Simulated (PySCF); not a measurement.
Single-point calculation, with input and output: BHF$_{2}$

- system: BHF$_{2}$, SMILES FBF
- method: BP86/6-31G*, RKS (PySCF 2.14.0)

The geometry comes from this level: PBE0-D4/def2-TZVP.

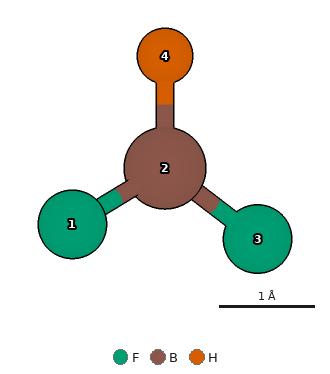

*The structure (ball-and-stick view, seen at a tilt; atoms are numbered from 1 in the order of the input).*

Bond lengths as drawn: B–F 1.31 Å and B–H 1.19 Å.

The input (input.py)
```python
from pyscf import gto, dft

molecule = gto.Mole()
molecule.atom = [
    ('F', (1.154300, 0.456900, -0.361900)),
    ('B', (-0.001900, -0.031000, 0.025200)),
    ('F', (-1.095400, 0.528700, -0.438900)),
    ('H', (-0.057000, -0.954600, 0.775600)),
]
molecule.max_memory = 1860
molecule.verbose = 4
molecule.basis = '6-31g*'
molecule.build()

ks = dft.RKS(molecule, xc='bp86')
ks.conv_tol = 1e-12
ks.grids.level = 4
ks.kernel()

energy = ks.e_tot
print('Final energy', energy)
```

Run on 1 thread of AMD EPYC (Zen 3), 16 GiB of memory available, shared host.

Command:
```bash
OMP_NUM_THREADS=1 python input.py
```

What the program printed
```
PySCF version 2.14.0

[INPUT] num. atoms = 4
[INPUT] num. electrons = 24
[INPUT] charge = 0
[INPUT] spin (= nelec alpha-beta = 2S) = 0
[INPUT] symmetry False subgroup None
[INPUT] Mole.unit = angstrom
[INPUT] Symbol           X                Y                Z      unit          X                Y                Z       unit  Magmom
[INPUT]  1 F      1.154300000000   0.456900000000  -0.361900000000 AA    2.181310865585   0.863415866314  -0.683891884480 Bohr   0.0
[INPUT]  2 B     -0.001900000000  -0.031000000000   0.025200000000 AA   -0.003590479637  -0.058581509862   0.047621098339 Bohr   0.0
[INPUT]  3 F     -1.095400000000   0.528700000000  -0.438900000000 AA   -2.070005996849   0.999098202058  -0.829400796072 Bohr   0.0
[INPUT]  4 H     -0.057000000000  -0.954600000000   0.775600000000 AA   -0.107714389100  -1.803932558510   1.465671582213 Bohr   0.0

nuclear repulsion = 61.8885547887802
number of shells = 20
number of NR pGTOs = 85
number of NR cGTOs = 44
basis = 6-31g*
ecp = {}

******** <class 'pyscf.dft.rks.RKS'> ********
method = RKS
initial guess = minao
damping factor = 0
level_shift factor = 0
DIIS = <class 'pyscf.scf.diis.CDIIS'>
diis_start_cycle = 1
diis_space = 8
diis_damp = 0
SCF conv_tol = 1e-12
SCF conv_tol_grad = None
SCF max_cycles = 50
direct_scf = True
direct_scf_tol = 1e-13
XC library pyscf.dft.libxc version 7.0.0
    S. Lehtola, C. Steigemann, M. J.T. Oliveira, and M. A.L. Marques.,  SoftwareX 7, 1–5 (2018)
XC functionals = bp86
    A. D. Becke.,  Phys. Rev. A 38, 3098 (1988)
    J. P. Perdew.,  Phys. Rev. B 33, 8822 (1986)
radial grids:
    Treutler-Ahlrichs [JCP 102, 346 (1995); DOI:10.1063/1.469408] (M4) radial grids

becke partition: Becke, JCP 88, 2547 (1988); DOI:10.1063/1.454033
pruning grids: <function nwchem_prune>
grids dens level: 4
symmetrized grids: False
atomic radii adjust function: <function treutler_atomic_radii_adjust>
small_rho_cutoff = 0
Set gradient conv threshold to 1e-06
Initial guess from minao.
tot grids = 101488
init E= -225.385307660835
  HOMO = -0.395461846832068  LUMO = -0.0701369716518876  gap/eV = 8.85254
cycle= 1 E= -225.160396985557  delta_E= 0.225  |g|= 0.646  |ddm|= 1.89
  HOMO = -0.239604399381695  LUMO = -0.00259769318137781  gap/eV = 6.44928
cycle= 2 E= -224.982318873258  delta_E= 0.178  |g|= 1.24  |ddm|= 1.08
  HOMO = -0.31405401583971  LUMO = -0.0201542907382617  gap/eV = 7.99742
cycle= 3 E= -225.225748328255  delta_E= -0.243  |g|= 0.0389  |ddm|= 0.74
  HOMO = -0.324837877705501  LUMO = -0.0299768320366116  gap/eV = 8.02358
cycle= 4 E= -225.226179221668  delta_E= -0.000431  |g|= 0.00939  |ddm|= 0.0476
  HOMO = -0.323682783695522  LUMO = -0.0283693007870807  gap/eV = 8.03589
cycle= 5 E= -225.226199015325  delta_E= -1.98e-05  |g|= 0.00198  |ddm|= 0.00886
  HOMO = -0.323615675530448  LUMO = -0.0285383698787864  gap/eV = 8.02946
cycle= 6 E= -225.226199885293  delta_E= -8.7e-07  |g|= 0.000302  |ddm|= 0.00225
  HOMO = -0.323629566312574  LUMO = -0.0285357539709579  gap/eV = 8.02991
cycle= 7 E= -225.226199893419  delta_E= -8.13e-09  |g|= 0.000223  |ddm|= 0.000254
  HOMO = -0.323633146804296  LUMO = -0.0285360760147122  gap/eV = 8.03000
cycle= 8 E= -225.226199901522  delta_E= -8.1e-09  |g|= 2.2e-05  |ddm|= 0.000134
  HOMO = -0.323634341116973  LUMO = -0.028537905263629  gap/eV = 8.02998
cycle= 9 E= -225.226199901607  delta_E= -8.54e-11  |g|= 5.81e-07  |ddm|= 1.6e-05
  HOMO = -0.323634244643189  LUMO = -0.0285378761788002  gap/eV = 8.02998
cycle= 10 E= -225.226199901608  delta_E= -5.12e-13  |g|= 1.91e-07  |ddm|= 5.16e-07
  HOMO = -0.323634239949332  LUMO = -0.0285378534492144  gap/eV = 8.02998
```

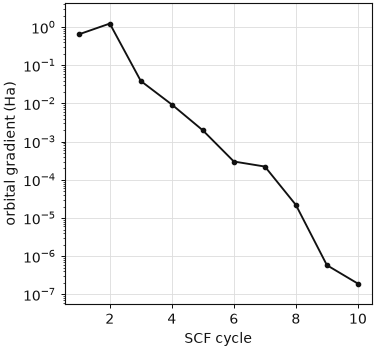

*Convergence of the self-consistent field: orbital gradient against the SCF cycle.*

The residual falls almost steadily, with no more than small rises.

```
Extra cycle  E= -225.226199901608  delta_E= 5.68e-14  |g|= 2.73e-07  |ddm|= 3.9e-07
converged SCF energy = -225.226199901608
Final energy -225.22619990160777
```

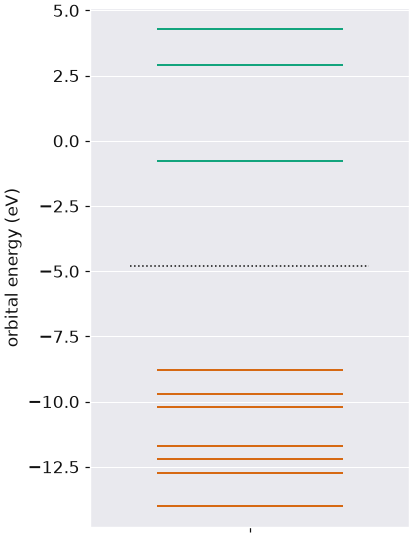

*Orbital energies near the frontier; the dotted line parts filled from empty levels, and levels within 0.02 eV of each other stand side by side.*

Highest filled −8.81 eV, lowest empty −0.78 eV, 8.03 eV apart.

Results in brief

```csv
quantity,value
outcome,converged
total energy,−225.226200 hartree
basis functions,44
HOMO,−8.81 eV
LUMO,−0.78 eV
dipole moment,0.54 D
wall time,4.2 s
peak memory,0.24 GiB
```
